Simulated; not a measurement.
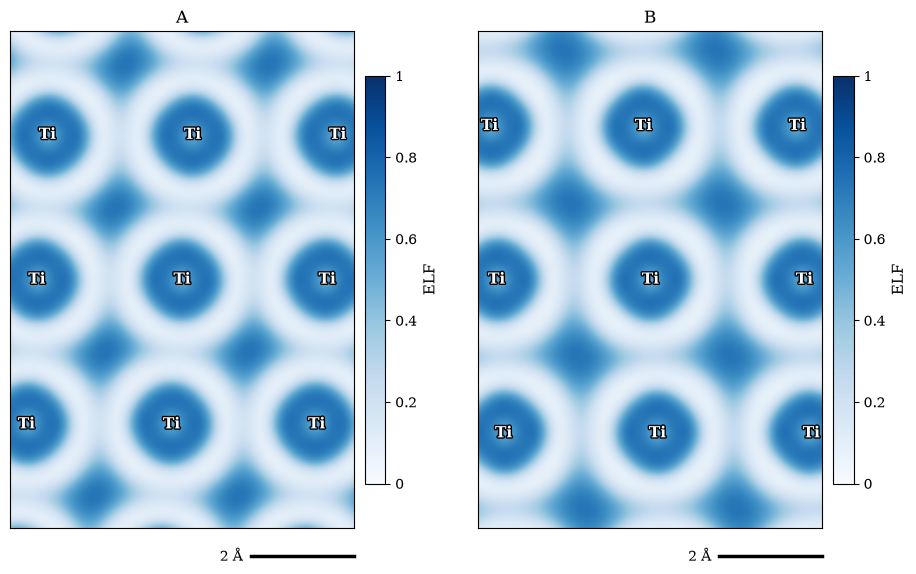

Ti. The electron localisation function of two cells that differ in size and shape, on the (101) plane of each (indices in the axes of the calculation cell), at one length scale and on one colour scale; one has 16.9 and the other 19.0 Å³ an atom.

Theory: DFT PBE, scalar-relativistic, plane waves, PAW.

Core electrons are frozen (PAW), and the valence fields are smoothed inside the atomic spheres.

Q: Which is the denser cell? Describe the effect of the change.

A: Panel A is the smaller cell, by 11 % in volume. From the larger cell to the smaller, Ti–Ti goes from 2.98 to 2.81 Å, and the density at its midpoint from 0.17 to 0.2 e/Å³, the ELF there from 0.25 to 0.20; the pressure goes from −8 to 3.0 GPa.

PAW datasets: the set soft_1.

Timing: of two timed runs behind this (PBE single point), the shorter needed 17 s of wall time and the longer 26 s, on one thread of Arm Neoverse N1. The hosts were shared, and the program was a development build.
